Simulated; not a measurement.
# H_i (bond centre, by O) in LaOF (P4/nmm), charge +1

Aim: the structure, spin and electronic states of H_i (bond centre, by O) in LaOF (P4/nmm) with charge +1. The model is a cell of 48 host atoms with 1 H put in.

Main program and level: unnamed code; plane-wave PAW DFT, LDA; relaxation and single points of a defect supercell at fixed charge in a uniform background.

### 1. Starting point

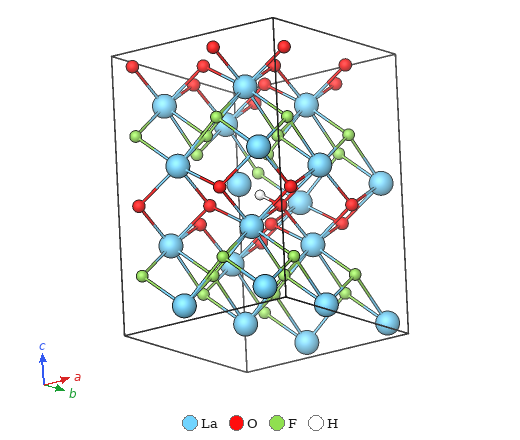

The cell as given, from a free direction (lanthanum blue, oxygen red, fluorine green, hydrogen white). Some periodic images of atoms are drawn too.

The cell holds 49 atoms: 16 La, 16 O, 16 F and 1 H. Cell: a = 8.002 Å, b = 8.002 Å, c = 11.424 Å, α = 90.0°, β = 90.0°, γ = 90.0°. It derives from LaOF (space group P4/nmm). Nearest the centre at fractional (0.375, 0.500, 0.804): H49 at 0.00 Å, O45 at 1.17 Å, La19 at 1.18 Å, O22 at 2.32 Å, O10 at 2.32 Å, F42 at 2.45 Å, La44 at 2.91 Å, La32 at 2.91 Å. The cell carries charge +1.

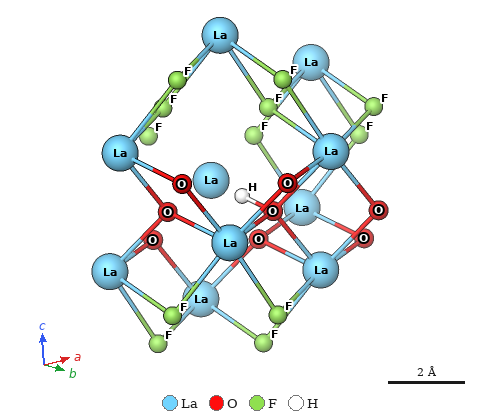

The atoms within 5 Å of the centre. Bonds to atoms that aren't drawn are left out.

Structure file:

```xyz
49
Lattice="8.0024 0.0000 0.0000 0.0000 8.0024 0.0000 0.0000 0.0000 11.4244" Properties=species:S:1:pos:R:3 pbc="T T T"
La    2.0006    0.0000    4.1014
La    0.0000    2.0006    1.6108
O     0.0000    0.0000    2.8561
O     2.0006    2.0006    2.8561
F     2.0006    2.0006    0.0000
F     0.0000    0.0000    0.0000
La    2.0006    0.0000    9.8135
La    0.0000    2.0006    7.3230
O     0.0000    0.0000    8.5683
O     2.0006    2.0006    8.5683
F     2.0006    2.0006    5.7122
F     0.0000    0.0000    5.7122
La    2.0006    4.0012    4.1014
La    0.0000    6.0018    1.6108
O     0.0000    4.0012    2.8561
O     2.0006    6.0018    2.8561
F     2.0006    6.0018    0.0000
F     0.0000    4.0012    0.0000
La    2.0006    4.0012    9.8135
La    0.0000    6.0018    7.3230
O     0.0000    4.0012    8.5683
O     2.0006    6.0018    8.5683
F     2.0006    6.0018    5.7122
F     0.0000    4.0012    5.7122
La    6.0018    0.0000    4.1014
La    4.0012    2.0006    1.6108
O     4.0012    0.0000    2.8561
O     6.0018    2.0006    2.8561
F     6.0018    2.0006    0.0000
F     4.0012    0.0000    0.0000
La    6.0018    0.0000    9.8135
La    4.0012    2.0006    7.3230
O     4.0012    0.0000    8.5683
O     6.0018    2.0006    8.5683
F     6.0018    2.0006    5.7122
F     4.0012    0.0000    5.7122
La    6.0018    4.0012    4.1014
La    4.0012    6.0018    1.6108
O     4.0012    4.0012    2.8561
O     6.0018    6.0018    2.8561
F     6.0018    6.0018    0.0000
F     4.0012    4.0012    0.0000
La    6.0018    4.0012    9.8135
La    4.0012    6.0018    7.3230
O     4.0012    4.0012    8.5683
O     6.0018    6.0018    8.5683
F     6.0018    6.0018    5.7122
F     4.0012    4.0012    5.7122
H     3.0009    4.0012    9.1843
```

Screening for the image-charge correction: ε∞ = (3.78, 3.78, 3.33), ε0 = (17.99, 17.99, 12.96), computed on the host (DFPT, PBEsol, on the r2SCAN cell), and a cell off the functional's own equilibrium shifts the ionic part.

The cell's shortest repeat is 8.0 Å.

### 2. Geometry, LDA

Each atom starts 0.08 Å or so off its site in a random direction: a symmetric start keeps its symmetry, and would miss off-centre moves and Jahn–Teller distortions. Forces are taken at the zone centre alone. The cell holds 1 electron fewer than the neutral one, with a uniform background that keeps it neutral on the whole.

qp1.relax_smeared/input.yaml reads:

```yaml
crystal:
  lattice:
    - [4.00119479, 0.0, 0.0]
    - [0.0, 4.00119479, 0.0]
    - [0.0, 0.0, 5.71217699]
  atoms:
    - { symbol: La, position: [0.5, 0.0, 0.71800177] }
    - { symbol: La, position: [0.0, 0.5, 0.28199823] }
    - { symbol: O, position: [0.0, 0.0, 0.5] }
    - { symbol: O, position: [0.5, 0.5, 0.5] }
    - { symbol: F, position: [0.5, 0.5, 0.0] }
    - { symbol: F, position: [0.0, 0.0, 0.0] }
  supercell: [2, 2, 2]
  defects: [{ interstitial: { symbol: H, position: [0.375, 0.5, 0.803926] } }]
total_charge: 1
basis:
  ecutwfc: 420
  xc_grid: 2
hamiltonian:
  xc: lda
kpoints:
  mp_grid: { grid: [1, 1, 1] }
scf:
  occupations: { method: fermi_dirac, width: 0.01 }
  max_iter: 80
output:
  forces: true
  charged_corrections:
    epsilon: [3.78, 3.78, 3.33]
    static_epsilon: [17.99, 17.99, 12.96]
relax:
  f_tol: 0.01
  max_steps: 80
  random_displacement: { amplitude: 0.08, seed: 7 }
checkpoint:
  write: "../qp1.relax_smeared.run"
  compress: false
  write_wavefunctions: true
  write_every: 100000
```

The run is started by

```bash
$ dft run input.yaml --threads 4 --pin off --max-ram 7536MiB --backend cpu --events-out ev --progress --plain --runs-dir out
```

Numbers of over 12 decimals in the logs are rounded to 6 here.

Log:

```text
[... repeated set-up lines and file paths are left out, and long positions are rounded to six places ...]
Engine: dft, x86_64-unknown-linux-gnu
Pseudopotentials: kind: paw
Pseudopotential: La, paw, valence charge 11, recommended cutoff 420 eV (normal), La.paw
Pseudopotential: O, paw, valence charge 6, recommended cutoff 420 eV (normal), O.paw
Pseudopotential: F, paw, valence charge 7, recommended cutoff 420 eV (normal), F.paw
Pseudopotential: H, paw, valence charge 1, recommended cutoff 420 eV (normal), H.paw
Functional definition: SPW92
  exchange = slater_x
  correlation = pw_c
Crystal: 49 atoms, lattice volume = 731.596 Å³
Basis set: ecut = 420 eV, 14327 PW (Γ), exchange–correlation on 108×108×160 points (8 copies of the dense FFT grid, shifted against one another)
Bands: 241, of which v1, the nominal top of the filled ones, is band 192 counted from 1 (191 counted from 0)
Symmetry: 1 space group operations
k-points: 1
Non-local potential: La, projectors of the file, l = 0: 3, l = 1: 2, l = 2: 2, l = 3: 3
Non-local potential: O, projectors of the file, l = 0: 2, l = 1: 2, l = 2: 1
Non-local potential: F, projectors of the file, l = 0: 2, l = 1: 2, l = 2: 1
Non-local potential: H, projectors of the file, l = 0: 2, l = 1: 1
PAW form: soft (Blöchl's): semilocal exchange-correlation on the pseudo side does not see the compensation charge
PAW frozen core: La, regenerated for the run's functional, and the local potential with it (the file was generated under x = pbe(κ = 0.804, μ = 0.219515), c = pbe(β = 0.066725))
PAW frozen core: O, regenerated for the run's functional, and the local potential with it (the file was generated under x = pbe(κ = 0.804, μ = 0.219515), c = pbe(β = 0.066725))
PAW frozen core: F, regenerated for the run's functional, and the local potential with it (the file was generated under x = pbe(κ = 0.804, μ = 0.219515), c = pbe(β = 0.066725))
PAW one-centre angular grid: La, 590 points (default); XC on 64 Gauss nodes
PAW one-centre angular grid: O, 110 points (default); XC on 64 Gauss nodes
PAW one-centre angular grid: F, 110 points (default); XC on 64 Gauss nodes
PAW one-centre angular grid: H, 110 points (default); XC on 64 Gauss nodes
Initial density: superposition of atomic densities (neutral atoms scaled as one to the charged cell's electrons: chi_scale 0, normalization atom), corrected by the library's trained network
Initial wavefunctions: pseudopotential atomic-orbital guess
Functional: x = slater, c = lda
SCF iter   1: F=—  HF=-118922.071620 eV  |F-HF|=—  |Δ(HF+E_count)|=         —  Δρ=1.35e-1  dr2=2.36e2  ethr=1.77e-3  ⟨swp⟩=7.0  Hψ=1025  notcnv=0  defer=33
preconditioner: auto → LDOS  [insulator: Δε(μ)=0.051 eV  Ē_g=12.644 eV  σ=0.010 eV  W_gap=0.86  n_scr=180 (ndim 8)  ℏωp=25.8 eV  f_vac=0.067  D(μ)=28.12/eV (n_scr^D=228)  ε∞_Penn≈5.1  β→1.0]
SCF iter   2: F=—  HF=-118918.762634 eV  |F-HF|=—  |Δ(HF+E_count)|=    3.31e0  Δρ=8.85e-2  dr2=7.63e1  ethr=1.77e-3  ⟨swp⟩=4.0  Hψ=649  notcnv=0  defer=42
SCF iter   3: F=—  HF=-118917.408541 eV  |F-HF|=—  |Δ(HF+E_count)|=    1.35e0  Δρ=3.45e-2  dr2=1.21e1  ethr=1.77e-3  ⟨swp⟩=9.0  Hψ=854  notcnv=0  defer=40
SCF iter   4: F=—  HF=-118915.318960 eV  |F-HF|=—  |Δ(HF+E_count)|=    2.09e0  Δρ=1.90e-2  dr2=4.89e0  ethr=1.77e-3  ⟨swp⟩=4.0  Hψ=484  notcnv=0  defer=44
SCF iter   5: F=—  HF=-118914.651823 eV  |F-HF|=—  |Δ(HF+E_count)|=   6.67e-1  Δρ=1.38e-2  dr2=2.83e0  ethr=1.27e-3  ⟨swp⟩=5.0  Hψ=357  notcnv=0  defer=44
SCF iter   6: F=—  HF=-118914.000357 eV  |F-HF|=—  |Δ(HF+E_count)|=   6.51e-1  Δρ=7.97e-3  dr2=9.48e-1  ethr=7.37e-4  ⟨swp⟩=4.0  Hψ=481  notcnv=0  defer=45
SCF iter   7: F=—  HF=-118913.758718 eV  |F-HF|=—  |Δ(HF+E_count)|=   2.42e-1  Δρ=3.82e-3  dr2=2.22e-1  ethr=2.47e-4  ⟨swp⟩=8.0  Hψ=688  notcnv=0  defer=45
SCF iter   8: F=—  HF=-118913.704068 eV  |F-HF|=—  |Δ(HF+E_count)|=   5.46e-2  Δρ=2.13e-3  dr2=6.47e-2  ethr=5.78e-5  ⟨swp⟩=7.0  Hψ=404  notcnv=0  defer=45
SCF iter   9: F=—  HF=-118913.690159 eV  |F-HF|=—  |Δ(HF+E_count)|=   1.39e-2  Δρ=1.70e-3  dr2=3.41e-2  ethr=1.69e-5  ⟨swp⟩=7.0  Hψ=492  notcnv=0  defer=44
SCF iter  10: F=—  HF=-118913.681595 eV  |F-HF|=—  |Δ(HF+E_count)|=   8.56e-3  Δρ=7.31e-4  dr2=3.19e-3  ethr=8.87e-6  ⟨swp⟩=7.0  Hψ=411  notcnv=0  defer=44
SCF iter  11: F=—  HF=-118913.680944 eV  |F-HF|=—  |Δ(HF+E_count)|=   6.50e-4  Δρ=1.96e-4  dr2=3.65e-4  ethr=8.32e-7  ⟨swp⟩=4.0  Hψ=401  notcnv=0  defer=44
SCF iter  12: F=—  HF=-118913.681862 eV  |F-HF|=—  |Δ(HF+E_count)|=   9.18e-4  Δρ=8.26e-5  dr2=5.19e-5  ethr=9.51e-8  ⟨swp⟩=3.0  Hψ=477  notcnv=0  defer=44
SCF iter  13: F=—  HF=-118913.681855 eV  |F-HF|=—  |Δ(HF+E_count)|=   7.31e-6  Δρ=3.45e-5  dr2=1.33e-5  ethr=1.35e-8  ⟨swp⟩=2.0  Hψ=394  notcnv=0  defer=44
SCF iter  14: F=-118913.681852 eV  HF=-118913.681852 eV  |F-HF|=2.47e-7  |Δ(HF+E_count)|=   2.36e-6  Δρ=8.85e-6  dr2=8.88e-7  ethr=6.51e-10  ⟨swp⟩=3.0  Hψ=958  notcnv=0
SCF 1 converged in 14 iterations: F = -118913.681852 eV  dr2 = 8.88e-7
  greatest PAW one-centre occupation: 0.974 electrons in one spin orbital (limit 2), on the La atom at site 43 (counted from 0), in its partial waves of l = 0
relax step   1: F+E_penalty+E_count = -118913.68185216 eV  Δ(F+E_penalty+E_count) = +0.000e0 eV  max|allowed force component| = 4.677e1 eV/Å  Δτ_max = 0.0000 Å  (14 SCF iters, dr2 threshold 2.50e-6 eV, accepted)
[... the SCF cycles and remarks between the steps are left out from here to the last step ...]
relax step   2: F+E_penalty+E_count = -118924.58005237 eV  Δ(F+E_penalty+E_count) = -1.090e1 eV  max|allowed force component| = 1.398e1 eV/Å  Δτ_max = 0.1947 Å  (7 SCF iters, dr2 threshold 1.00e-4 eV, accepted)
relax step   3: F+E_penalty+E_count = -118927.58754255 eV  Δ(F+E_penalty+E_count) = -3.007e0 eV  max|allowed force component| = 7.934e0 eV/Å  Δτ_max = 0.1995 Å  (7 SCF iters, dr2 threshold 1.00e-4 eV, accepted)
relax step   4: F+E_penalty+E_count = -118928.88592763 eV  Δ(F+E_penalty+E_count) = -1.298e0 eV  max|allowed force component| = 2.362e0 eV/Å  Δτ_max = 0.2000 Å  (6 SCF iters, dr2 threshold 1.00e-4 eV, accepted)
relax step   5: F+E_penalty+E_count = -118929.30476751 eV  Δ(F+E_penalty+E_count) = -4.188e-1 eV  max|allowed force component| = 1.229e0 eV/Å  Δτ_max = 0.1993 Å  (6 SCF iters, dr2 threshold 1.00e-4 eV, accepted)
relax step   6: F+E_penalty+E_count = -118929.46577746 eV  Δ(F+E_penalty+E_count) = -1.610e-1 eV  max|allowed force component| = 6.904e-1 eV/Å  Δτ_max = 0.1456 Å  (5 SCF iters, dr2 threshold 1.00e-4 eV, accepted)
relax step   7: F+E_penalty+E_count = -118929.58948019 eV  Δ(F+E_penalty+E_count) = -1.237e-1 eV  max|allowed force component| = 5.899e-1 eV/Å  Δτ_max = 0.2000 Å  (5 SCF iters, dr2 threshold 1.00e-4 eV, accepted)
relax step   8: F+E_penalty+E_count = -118929.69287540 eV  Δ(F+E_penalty+E_count) = -1.034e-1 eV  max|allowed force component| = 9.749e-1 eV/Å  Δτ_max = 0.1960 Å  (6 SCF iters, dr2 threshold 1.00e-4 eV, accepted)
relax step   9: F+E_penalty+E_count = -118929.78995714 eV  Δ(F+E_penalty+E_count) = -9.708e-2 eV  max|allowed force component| = 4.195e-1 eV/Å  Δτ_max = 0.2000 Å  (6 SCF iters, dr2 threshold 1.00e-4 eV, accepted)
relax step  10: F+E_penalty+E_count = -118929.82844026 eV  Δ(F+E_penalty+E_count) = -3.848e-2 eV  max|allowed force component| = 5.105e-1 eV/Å  Δτ_max = 0.1249 Å  (5 SCF iters, dr2 threshold 3.26e-5 eV, accepted)
relax step  11: F+E_penalty+E_count = -118929.86304427 eV  Δ(F+E_penalty+E_count) = -3.460e-2 eV  max|allowed force component| = 8.777e-1 eV/Å  Δτ_max = 0.1953 Å  (6 SCF iters, dr2 threshold 4.83e-5 eV, accepted)
relax step  12: F+E_penalty+E_count = -118929.89386044 eV  Δ(F+E_penalty+E_count) = -3.082e-2 eV  max|allowed force component| = 1.732e-1 eV/Å  Δτ_max = 0.0884 Å  (5 SCF iters, dr2 threshold 1.00e-4 eV, accepted)
relax step  13: F+E_penalty+E_count = -118929.89473457 eV  Δ(F+E_penalty+E_count) = -8.741e-4 eV  max|allowed force component| = 5.303e-2 eV/Å  Δτ_max = 0.0211 Å  (6 SCF iters, dr2 threshold 1.87e-6 eV, accepted)
relax step  14: F+E_penalty+E_count = -118929.89635208 eV  Δ(F+E_penalty+E_count) = -1.618e-3 eV  max|allowed force component| = 8.429e-3 eV/Å  Δτ_max = 0.0104 Å  (6 SCF iters, dr2 threshold 1.76e-7 eV, accepted)
iter 1 solved again at ethr=2.85e-11 eV; its pass at ethr=3.10e-3 eV (dr2=1.10e-7 eV) is discarded
SCF iter   1: F=—  HF=-118929.896352 eV  |F-HF|=—  |Δ(HF+E_count)|=         —  Δρ=4.20e-6  dr2=1.09e-7  ethr=2.85e-11  ⟨swp⟩=1.0  Hψ=672  notcnv=0  defer=41
SCF iter   2: F=-118929.896352 eV  HF=-118929.896352 eV  |F-HF|=8.27e-9  |Δ(HF+E_count)|=   1.94e-8  Δρ=1.49e-6  dr2=1.96e-8  ethr=2.60e-11  ⟨swp⟩=3.0  Hψ=801  notcnv=0
SCF 15 converged in 2 iterations: F = -118929.896352 eV  dr2 = 1.96e-8
relax step  15: F+E_penalty+E_count = -118929.89635213 eV  Δ(F+E_penalty+E_count) = -5.684e-8 eV  max|allowed force component| = 8.447e-3 eV/Å  Δτ_max = 0.0000 Å  (2 SCF iters, accepted)
NSCF: frozen V_eff on 1 k-points
the band table was solved once a step of the walk had ended and its energy, with any forces and stress, was formed, with the checks that follow a solve (1250 applications of the Hamiltonian). They found nothing against the state; [...]
SCF converged after 2 iterations
Free energy (F): -118929.896352 eV
Harris-Foulkes:  -118929.896352 eV  (|F-HF|=8.27e-9)
Internal energy: -118929.896352 eV  (E = F + TS)
E sigma→0 (E₀):  -118929.896352 eV
Fermi energy:    10.641127 eV
--- Per-component energies (eV) ---
  E_band       = -591.690102
  E_kinetic    = 9203.138562
  E_local      = -19153.461733  (includes V_loc(G=0)·N_el)
  E_nonlocal   = 3617.573896
  E_hartree    = 7001.148819
  E_xc         = -4653.271091
  E_vxc        = -5506.927770  (∫ρ·V_xc dr)
  E_paw        = -89272.410375  (= ΣΔE_a)
  E_vpaw       = -2754.379638  (= ΣTr[D̂ρ^β])
  E_aug_tail   = 0.070668  (compensation charges beyond the density's cutoff)
  E_ewald      = -25681.211331
  E_core_change = 8.526233  (= ΣΔE_core)
  E_smearing   = -0.000000  (= −TS)
  E_closure    = 0.000000  (closes the sum)
  E_deformation_potential = 19.359602  (in the stress; not in F)
  Σ components = -118929.896352   (vs F -118929.896352, Δ=0.00e0)
--- Forces (eV/Å), atoms counted from 1 ---
  atom   1  La     0.00136861     0.00151929    -0.00298030
  atom   2  La    -0.00039997    -0.00109079    -0.00844659
  [... 7 atoms left out ...]
  atom  10  O      0.00204319     0.00019520    -0.00256465
  [... 8 atoms left out ...]
  atom  19  La    -0.00252673    -0.00063169     0.00421971
  [... 1 atom left out ...]
  atom  21  O      0.00033851    -0.00014453    -0.00250544
  atom  22  O      0.00239836     0.00083343    -0.00223992
  [... 9 atoms left out ...]
  atom  32  La     0.00109954    -0.00773146     0.00165391
  [... 9 atoms left out ...]
  atom  42  F     -0.00059011     0.00202415     0.00297382
  atom  43  La     0.00277897    -0.00041773     0.00369376
  atom  44  La     0.00010240     0.00773014     0.00471456
  atom  45  O     -0.00060753    -0.00289803    -0.00042723
  [... 3 atoms left out ...]
  atom  49  H     -0.00013184     0.00019631     0.00052774
  max |Σ_I F_I| component: 3.75e-5 eV/Å
--- Charged-cell corrections in eV (Makov–Payne, q = +1.000 e, ε = [17.990, 17.990, 12.960]) ---
  F (periodic)     = -118929.896352  (uncorrected; the corrections below are reported, never added to it)
  E_corr1          = +0.126017  (monopole, q²α_M/2ε̄L, of the cell on which ε is isotropic)
  F Makov-Payne    = -118929.770335  (F + E_corr1; no measured alignment; for a localised charge, not one spread in a band: unchecked)
  no potential alignment in this run, which stands beside a crystal: run the host's input off dft write-host-input, and read the two finished runs by dft place-levels (neither reads a slab, a wire or a sheet, whose cell leaves a vacuum)
--- Band table (eV) ---
  k-point 0: bands = ["-21.2025", "-21.0848", "-21.0524", "-20.9764", [... 233 left out ...] "14.0403", "14.0463", "14.0507", "14.0683"]
--- Relaxed structure (15 steps of the walk, 15 accepted, 0 SCFs on fresh bases) ---
  F+E_penalty+E_count = -118929.89635213 eV   max|allowed force component| = 8.447e-3 eV/Å
  atoms:
    - { symbol: La, position: [0.247634, -0.002241, 0.357213] }
    - { symbol: La, position: [-0.001735, 0.244507, 0.142073] }
    [... 7 atoms left out ...]
    - { symbol: O, position: [0.250396, 0.248858, 0.749849] }
    [... 8 atoms left out ...]
    - { symbol: La, position: [0.233383, 0.489838, 0.865167] }
    [... 1 atom left out ...]
    - { symbol: O, position: [-0.001755, 0.494695, 0.751873] }
    - { symbol: O, position: [0.255322, 0.740994, 0.749989] }
    [... 9 atoms left out ...]
    - { symbol: La, position: [0.498237, 0.245018, 0.638489] }
    [... 9 atoms left out ...]
    - { symbol: F, position: [0.498268, 0.498657, -0.004972] }
    - { symbol: La, position: [0.763107, 0.489831, 0.865173] }
    - { symbol: La, position: [0.498250, 0.761601, 0.627875] }
    - { symbol: O, position: [0.498249, 0.503806, 0.756778] }
    [... 3 atoms left out ...]
    - { symbol: H, position: [0.498266, 0.606540, 0.803744] }
```

It took 58 s on 4 threads of Intel Xeon Platinum 8259CL at 2.50GHz (Skylake/Cascade Lake), shared host; peak memory 1 GiB.

Step by step:

```tsv
step	energy less that of the first step (eV)	largest force component (eV/Å)
1	0.0000	46.7713
2	-10.8982	13.9752
3	-13.9057	7.9341
4	-15.2041	2.3623
5	-15.6229	1.2292
6	-15.7839	0.6904
7	-15.9076	0.5899
8	-16.0110	0.9749
9	-16.1081	0.4195
10	-16.1466	0.5105
11	-16.1812	0.8778
12	-16.2120	0.1732
13	-16.2129	0.0530
14	-16.2145	0.0084
15	-16.2145	0.0084
```

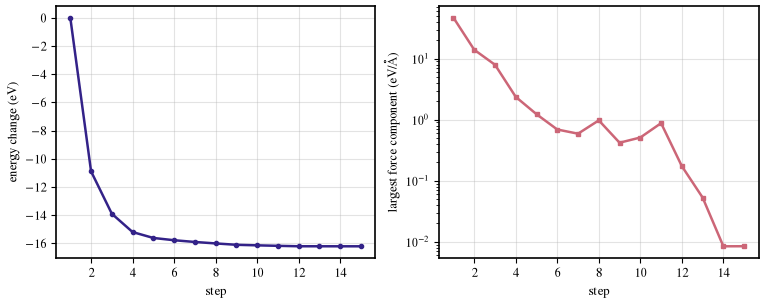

Energy and largest force along the relaxation.

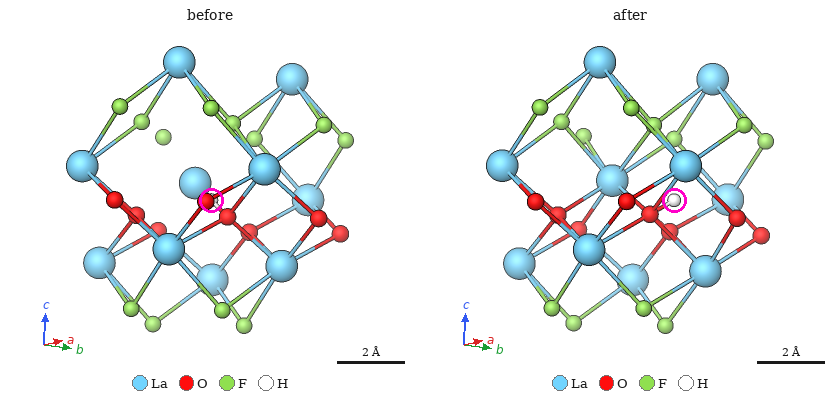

Before and after: the atoms that start within 5 Å of the centre. H49, which moves most, is ringed if it is among them. Bonds to atoms that aren't drawn are left out. H lies hidden behind other atoms in this view.

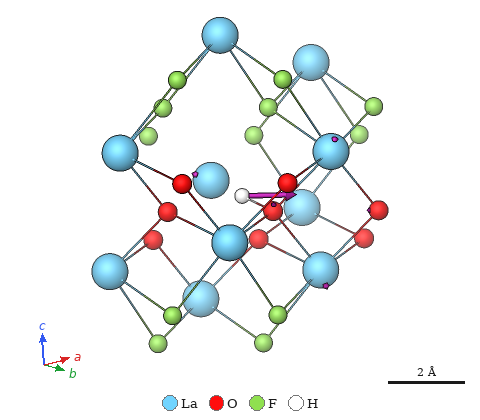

Displacements in the relaxation from the typed sites near the centre, scaled, the mean shift taken out; the longest in the cell stands for 1.31 Å. Bonds to atoms that aren't drawn are left out.

The atoms that moved most (Å, from the sites as typed, ahead of the random displacement, the mean shift of all atoms taken out):

```tsv
atom	dx	dy	dz	length
H49	0.980	0.863	0.003	1.306
La44	-0.020	0.104	-0.145	0.180
La19	-0.139	-0.071	0.075	0.173
La43	0.098	-0.071	0.075	0.143
O46	-0.077	-0.061	0.005	0.099
O45	-0.020	0.041	0.082	0.094
O22	0.036	-0.061	0.004	0.071
O33	-0.021	-0.004	-0.058	0.062
```

The largest force component ends at 0.0084 eV/Å, within the tolerance of 0.01 eV/Å. The energy fell by 16.21 eV, counted from the randomly displaced start.

Neighbours of H49 at the end:

```tsv
atom	distance (Å)
O45	0.982
O46	2.305
O22	2.305
F42	2.350
La44	2.361
La43	2.420
La19	2.420
F41	3.203
F17	3.203
O33	3.206
```

(Part 1 of 2 ends here.)

[Logs are printed without paths, hosts, clocks, repeated set-up lines and the standing remarks that a program may print on its own settings, such as how far it seeks lower states.]

[Hosts, paths, dates, database ids (printed as entryN), source tags and the programs' standing remarks are cut or masked in the printed files.]

[A defect's name tells the site on which it was built; relaxed atoms can leave that site.]

[For some hosts the program warned that the k-mesh of the response run may be too coarse for force constants and the static dielectric constant; such warnings are not shown here.]
